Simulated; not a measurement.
# PbSe: thermal expansion from first principles

Clausthalite (PbSe), cubic, space group Fm3̄m (No. 225); a = 6.134 Å. Computed with PBE+D3(BJ) phonons from the program in the quasi-harmonic approximation.

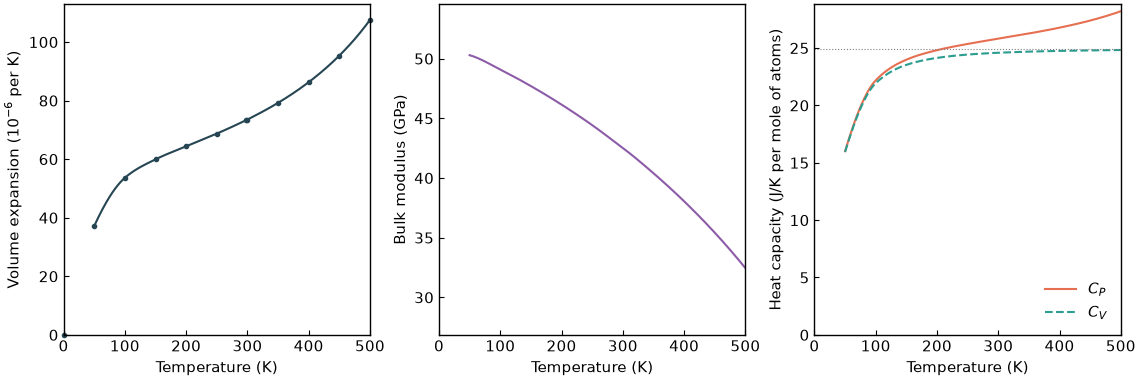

At 300 K the volume grows by 73.5 × 10⁻⁶ per kelvin, which is 24.5 × 10⁻⁶ for a length. The bulk modulus falls from 51 GPa near 0 K to 32 GPa at 500 K. At 500 K the heat capacity at constant pressure exceeds that at constant volume by 3.4 J/K per mole of atoms. The quasi-harmonic approximation behind this lets the phonons depend on the volume and on nothing else, which fails near melting.

The lowest polar modes of PbSe at the zone centre depend strongly on volume, functional and k-points, so their values here are no measure of the real ones.

Cost of the run (DFPT phonons and thermal expansion, PBE+D3(BJ), PbSe, 2 atoms, k-mesh 12×12×12, cutoff 487.2 eV, q-mesh 4×4×4): 65 min of wall time on 4 threads of Arm Neoverse V2, shared host.
